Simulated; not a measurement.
# C2H6FNO: single points with varied inputs, part 2 of 2

Gaussian basis; the settings change from run to run. Earlier steps stand in the parts before.

**7. B2PLYP/6-31++G****

Set apart from the defaults: atoms shaken by 0.08 Å, high accuracy.

File in.yaml:

```yaml
crystal:
  periodic: [false, false, false]
  atoms:
    - {symbol: C, position_ang: [-1.533609, 0.384043, 0.398197]}
    - {symbol: O, position_ang: [-0.663280, -0.735672, 0.067141]}
    - {symbol: C, position_ang: [0.700773, -0.123797, -0.084704]}
    - {symbol: N, position_ang: [1.670184, -1.029565, -0.246347]}
    - {symbol: F, position_ang: [0.670869, 0.921046, -1.075088]}
    - {symbol: H, position_ang: [-1.256799, 0.770527, 1.312354]}
    - {symbol: H, position_ang: [-1.696752, 1.093979, -0.369630]}
    - {symbol: H, position_ang: [-2.460456, -0.277140, 0.511158]}
    - {symbol: H, position_ang: [0.793650, 0.724710, 0.789334]}
    - {symbol: H, position_ang: [2.544730, -0.711459, -0.573562]}
    - {symbol: H, position_ang: [1.256805, -1.523800, -0.981225]}
basis:
  gaussian: {orbitals: "6-31++G**"}
hamiltonian: {xc: {name: B2PLYP}}
accuracy: high
```

Started as:

```bash
> dft run in.yaml --threads 4 --pin off --events-out ev --progress --plain --max-ram 10444MiB
```

The log of the run (excerpt; [...] marks lines left out):

```text
Functional definition: B2PLYP
  name "B2PLYP"
  cite "Grimme, J. Chem. Phys. 124, 034108 (2006) doi:10.1063/1.2148954"
  cite "Becke, Phys. Rev. A 38, 3098 (1988) doi:10.1103/PhysRevA.38.3098"
  cite "Lee, Yang & Parr, Phys. Rev. B 37, 785 (1988) doi:10.1103/PhysRevB.37.785"
[...]
2929 factors; integrals over basis functions are off by at most 3.5e-9 eV
[...]
mean field -8409.51325112 eV, -309.0439118057 hartree, gradient 5.5e-8 eV, S^2 0.000000; 0 other end points of the search recorded, 0 dependent functions left out
5 core orbitals not correlated: weight in the atoms' cores, before any rotation towards them, 1.000 or more for the frozen orbitals, at most 0.000 for the correlated occupied ones
reference -8409.51328244 eV, -309.0439129567 hartree; 16, 16 occupied and 110, 110 virtual orbitals, 2929 factors
second order -27.78846055 eV of doubles, -0.00000000 eV of singles
Total energy: -8417.01616678 eV, -309.3196388709 hartree
```

Run time: 6.5 s. Hardware: 4 threads of Arm Neoverse V1, shared host; peak memory 0.59 GiB.

**8. rPW86-PBE/def2-TZVP**

This run has charge +1, multiplicity 2, a point charge of 0.50 e beside it, D3(BJ) with three-body dispersion.

File in.yaml:

```yaml
crystal:
  periodic: [false, false, false]
  atoms:
    - {symbol: C, position_ang: [-1.581368, 0.362376, 0.406793]}
    - {symbol: O, position_ang: [-0.555684, -0.548677, 0.073699]}
    - {symbol: C, position_ang: [0.680174, 0.016874, -0.033938]}
    - {symbol: N, position_ang: [1.616981, -1.003353, -0.239429]}
    - {symbol: F, position_ang: [0.656172, 0.942878, -1.102567]}
    - {symbol: H, position_ang: [-1.346685, 0.891060, 1.338696]}
    - {symbol: H, position_ang: [-1.739989, 1.092627, -0.390365]}
    - {symbol: H, position_ang: [-2.486778, -0.225089, 0.549146]}
    - {symbol: H, position_ang: [0.943164, 0.629547, 0.838877]}
    - {symbol: H, position_ang: [2.539428, -0.626268, -0.402777]}
    - {symbol: H, position_ang: [1.339882, -1.588976, -1.017333]}
basis:
  gaussian: {orbitals: def2-TZVP, point_charges: [{charge: 0.50, position_ang: [6.712, 0.742, 0.126]}]}
total_charge: 1
magnetization: {spin_polarized: true, initial_magnetization: 1}
hamiltonian: {xc: {name: rPW86-PBE}, dispersion: d3bjatm}
output: {forces: true}
```

Launched as before.

The log of the run (excerpt; [...] marks lines left out):

```text
Functional definition: rPW86-PBE
  name "rPW86-PBE"
  cite "Murray, Lee & Langreth, J. Chem. Theory Comput. 5, 2754 (2009) doi:10.1021/ct900365q"
  cite "Perdew, Burke & Ernzerhof, Phys. Rev. Lett. 77, 3865 (1996) doi:10.1103/PhysRevLett.77.3865"
  parent pbe
[...]
1086 factors; their error is unknown
[...]
mean field -8434.23978738 eV, -309.9525952533 hartree, gradient 2.2e-5 eV, S^2 0.753023; 3 other end points of the search recorded, 0 dependent functions left out
[...]
reference -8434.23988168 eV, -309.9525987185 hartree; 21, 20 occupied and 170, 171 virtual orbitals, 1086 factors
Total energy: -8434.40795478 eV, -309.9587752911 hartree
Atom 0 at    -1.581368     0.362376     0.406793 Å, force    -1.259874    -0.457814     0.530424 eV/Å
Atom 1 at    -0.555684    -0.548677     0.073699 Å, force    -0.630231    -0.745665    -0.258917 eV/Å
Atom 2 at     0.680174     0.016874    -0.033938 Å, force     0.639601     2.091395     1.049603 eV/Å
Atom 3 at     1.616981    -1.003353    -0.239429 Å, force    -0.170006     0.079891    -1.083315 eV/Å
Atom 4 at     0.656172     0.942878    -1.102567 Å, force     0.264092    -0.476889    -0.262044 eV/Å
Atom 5 at    -1.346685     0.891060     1.338696 Å, force     0.255443     0.298926     0.136160 eV/Å
Atom 6 at    -1.739989     1.092627    -0.390365 Å, force     0.118541     0.301966    -0.239443 eV/Å
Atom 7 at    -2.486778    -0.225089     0.549146 Å, force    -0.047569    -0.094730    -0.064185 eV/Å
Atom 8 at     0.943164     0.629547     0.838877 Å, force    -0.034959    -0.039172     0.091604 eV/Å
Atom 9 at     2.539428    -0.626268    -0.402777 Å, force     0.782864    -0.099075     0.378554 eV/Å
Atom 10 at     1.339882    -1.588976    -1.017333 Å, force    -0.112644    -0.905971    -0.291483 eV/Å
Dipole moment:     0.048710    -0.178340     0.243226 e Å
```

Run time: 12 s. Hardware: 4 threads of Arm Neoverse V1, shared host; peak memory 0.56 GiB.

Largest force 2.426 eV/Å, ⟨S²⟩ 0.753.

**9. BLYP/aug-cc-pVTZ**

Options: D3(BJ) dispersion, high accuracy.

Edit in.yaml of step 8 so:

```diff
@@ -15,6 +15,5 @@
 basis:
-  gaussian: {orbitals: def2-TZVP, point_charges: [{charge: 0.50, position_ang: [6.712, 0.742, 0.126]}]}
-total_charge: 1
-magnetization: {spin_polarized: true, initial_magnetization: 1}
-hamiltonian: {xc: {name: rPW86-PBE}, dispersion: d3bjatm}
+  gaussian: {orbitals: aug-cc-pVTZ}
+hamiltonian: {xc: {name: BLYP}, dispersion: d3bj}
+accuracy: high
 output: {forces: true}
```

The command is unchanged.

The log of the run (excerpt; [...] marks lines left out):

```text
Functional definition: BLYP
  name "BLYP"
  cite "Becke, Phys. Rev. A 38, 3098 (1988) doi:10.1103/PhysRevA.38.3098"
  cite "Lee, Yang & Parr, Phys. Rev. B 37, 785 (1988) doi:10.1103/PhysRevB.37.785"
[...]
5709 factors; integrals over basis functions are off by at most 3.4e-9 eV
[...]
mean field -8426.92385776 eV, -309.6837397987 hartree, gradient 2.8e-8 eV, S^2 0.000000; 0 other end points of the search recorded, 0 dependent functions left out
[...]
reference -8426.92392170 eV, -309.6837421483 hartree; 21, 21 occupied and 347, 347 virtual orbitals, 5709 factors
Total energy: -8427.26869595 eV, -309.6964123684 hartree
Atom 0 at    -1.581368     0.362376     0.406793 Å, force    -0.617103     0.403199     0.168855 eV/Å
Atom 1 at    -0.555684    -0.548677     0.073699 Å, force    -0.263501    -0.889263    -0.055088 eV/Å
Atom 2 at     0.680174     0.016874    -0.033938 Å, force     0.376085    -0.084400     0.779726 eV/Å
Atom 3 at     1.616981    -1.003353    -0.239429 Å, force     0.319221    -0.429843     0.192787 eV/Å
Atom 4 at     0.656172     0.942878    -1.102567 Å, force     0.016294     0.923759    -0.985658 eV/Å
Atom 5 at    -1.346685     0.891060     1.338696 Å, force     0.022262     0.092440     0.141374 eV/Å
Atom 6 at    -1.739989     1.092627    -0.390365 Å, force    -0.049832     0.116285    -0.100537 eV/Å
Atom 7 at    -2.486778    -0.225089     0.549146 Å, force    -0.130697    -0.069350     0.020565 eV/Å
Atom 8 at     0.943164     0.629547     0.838877 Å, force     0.051347     0.095947     0.139730 eV/Å
Atom 9 at     2.539428    -0.626268    -0.402777 Å, force     0.329177     0.078647    -0.046066 eV/Å
Atom 10 at     1.339882    -1.588976    -1.017333 Å, force    -0.053252    -0.237420    -0.255687 eV/Å
Dipole moment:     0.013478     0.059172     0.105567 e Å
```

Wall time 44 s (4 threads of Arm Neoverse V1, shared host); peak memory 4.6 GiB.

Largest force 1.351 eV/Å, dipole 0.58 D.

**10. B97/6-31G***

This run has charge +1, multiplicity 2, atoms shaken by 0.08 Å, high accuracy.

File in.yaml:

```yaml
crystal:
  periodic: [false, false, false]
  atoms:
    - {symbol: C, position_ang: [-1.640857, 0.319926, 0.342762]}
    - {symbol: O, position_ang: [-0.612129, -0.539654, 0.146961]}
    - {symbol: C, position_ang: [0.669432, -0.031034, -0.093237]}
    - {symbol: N, position_ang: [1.776142, -1.013309, -0.269376]}
    - {symbol: F, position_ang: [0.601452, 0.915620, -1.196407]}
    - {symbol: H, position_ang: [-1.329082, 0.890243, 1.414534]}
    - {symbol: H, position_ang: [-1.798207, 1.007683, -0.438075]}
    - {symbol: H, position_ang: [-2.434630, -0.187401, 0.603600]}
    - {symbol: H, position_ang: [0.778638, 0.709288, 0.815592]}
    - {symbol: H, position_ang: [2.605162, -0.651404, -0.546000]}
    - {symbol: H, position_ang: [1.303070, -1.524110, -1.060070]}
basis:
  gaussian: {orbitals: "6-31G*"}
total_charge: 1
magnetization: {spin_polarized: true, initial_magnetization: 1}
hamiltonian: {xc: {name: B97}}
accuracy: high
output: {forces: true}
```

The command is unchanged.

The log of the run (excerpt; [...] marks lines left out):

```text
Functional definition: B97
  name "B97"
  cite "Becke, J. Chem. Phys. 107, 8554 (1997) doi:10.1063/1.475007"
[...]
      + integral(e_c_pw_opposite_spin*poly(b97_u_opposite, cos0, cos1, cos2))
2045 factors; integrals over basis functions are off by at most 3.2e-9 eV
[...]
mean field -8410.91908075 eV, -309.0955750918 hartree, gradient 5.4e-8 eV, S^2 0.755785; 3 other end points of the search recorded, 0 dependent functions left out
[...]
reference -8410.91908216 eV, -309.0955751438 hartree; 21, 20 occupied and 66, 67 virtual orbitals, 2045 factors
Total energy: -8410.91908216 eV, -309.0955751438 hartree
Atom 0 at    -1.640857     0.319926     0.342762 Å, force     3.760674     3.674348     2.550825 eV/Å
Atom 1 at    -0.612129    -0.539654     0.146961 Å, force     2.398825    -2.532371    -0.864221 eV/Å
Atom 2 at     0.669432    -0.031034    -0.093237 Å, force     1.088800     4.847991     1.516953 eV/Å
Atom 3 at     1.776142    -1.013309    -0.269376 Å, force    -8.341544    -1.253322    -0.496255 eV/Å
Atom 4 at     0.601452     0.915620    -1.196407 Å, force     0.155111    -2.149279     1.287650 eV/Å
Atom 5 at    -1.329082     0.890243     1.414534 Å, force    -0.773222    -0.631824    -2.319354 eV/Å
Atom 6 at    -1.798207     1.007683    -0.438075 Å, force     0.037251     1.367601    -1.051973 eV/Å
Atom 7 at    -2.434630    -0.187401     0.603600 Å, force    -4.507640    -3.131542     1.169146 eV/Å
Atom 8 at     0.778638     0.709288     0.815592 Å, force     0.760207    -1.494314    -1.419673 eV/Å
Atom 9 at     2.605162    -0.651404    -0.546000 Å, force     3.828426     1.915563    -0.903770 eV/Å
Atom 10 at     1.303070    -1.524110    -1.060070 Å, force     1.593112    -0.612850     0.530672 eV/Å
Dipole moment:    -0.063948    -0.072668     0.234556 e Å
```

Wall time 27 s (4 threads of Arm Neoverse V1, shared host); peak memory 0.83 GiB.

Largest force 8.450 eV/Å, ⟨S²⟩ 0.756.

**11. All runs side by side**

```
              level  charge  multiplicity               geometry  functions  energy (eV)   time
       PBE0/cc-pVDZ       0             1                relaxed        100    -8417.139  1.1 s
   rPW86-PBE/6-31G*       0             1                relaxed         87    -8441.143  3.2 s
 HSE06/ANO-RCC-VTZP       0             1                relaxed        234    -8425.609  8.5 s
  r2SCAN/def2-TZVPP       0             1                 shaken        239    -8427.494  3.9 s
     revPBE/cc-pVTZ       0             3  relaxed, point charge        234    -8420.270   22 s
   B2PLYP/6-31++G**       0             1                 shaken        131    -8417.016  6.5 s
rPW86-PBE/def2-TZVP       1             2  relaxed, point charge        191    -8434.408   12 s
   BLYP/aug-cc-pVTZ       0             1                relaxed        368    -8427.269   44 s
         B97/6-31G*       1             2                 shaken         87    -8410.919   27 s
```

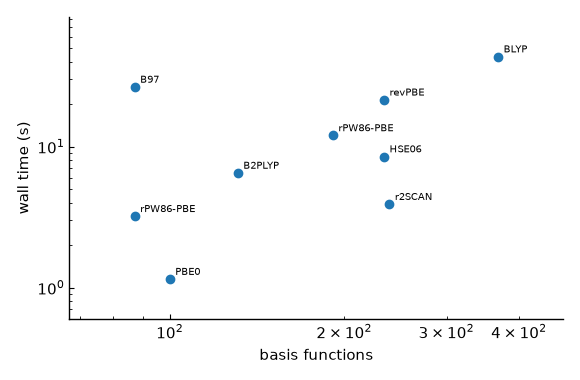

Wall time against the number of basis functions (shared host).

**12. Summary of results**

This closing draws on all 2 parts.

| quantity | value |
| --- | --- |
| runs | 9 |
| quickest | PBE0/cc-pVDZ, 1.1 s |
| slowest | BLYP/aug-cc-pVTZ, 44 s |
| spread of total energies, same state and geometry | 24.0 eV |
| dipole, same state and geometry | 0.44 to 0.64 D |

What this shows: BLYP/aug-cc-pVTZ took 38 times as long as PBE0/cc-pVDZ. The jobs differ in tasks and options as well as level. Total energies at one charge and spin differ by 24 eV between levels, so only differences within one level mean anything. At the PBE0-D4/def2-TZVP geometry and in the same state, the sound runs without point charges leave forces up to 1.35 eV/Å (BLYP/aug-cc-pVTZ), against 12.7 eV/Å where the atoms were moved. At that geometry and state the dipole changes by 45 % between the lowest and highest value.
